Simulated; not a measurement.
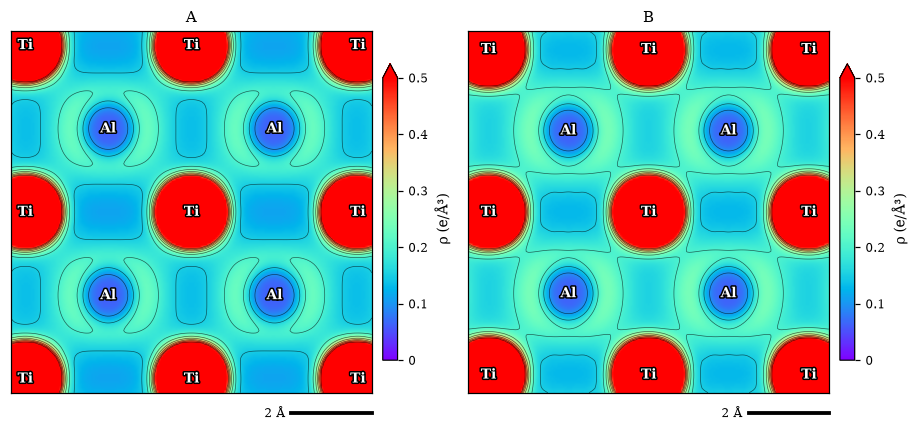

TiAl. The valence pseudo-density of two cells that differ in size and shape, on the (110) plane of each (indices in the axes of the calculation cell), at one length scale and on one colour scale: A has 17.8 Å³ an atom and B 16.4.

Theory: DFT PBEsol, scalar-relativistic, plane waves, PAW.

The larger cell:

```
CELL_PARAMETERS angstrom
2.93480 0.00000 0.00000
0.00000 2.93480 0.00000
0.00000 0.00000 4.13970
ATOMIC_POSITIONS crystal
Ti 0.00000 0.00000 0.00000
Al 0.50000 0.50000 0.50000
```

The smaller cell: a = 2.865 Å, b = 2.865 Å, c = 3.988 Å, α = 90.00°, β = 90.00°, γ = 90.00°.

**What changes from the larger cell to the smaller?**

From the larger cell to the smaller, Ti–Al goes from 2.93 to 2.84 Å, and the density at its midpoint from 0.18 to 0.2 e/Å³; the pressure goes from −12 to −4.1 GPa.

Of two timed runs behind this (PBEsol single point; inputs of 2 atoms), the shorter took 4.9 s of wall time and the longer 5.5 s, on one thread of Intel Xeon 6975P-C (Granite Rapids). The hosts were shared, and the program was a development build.
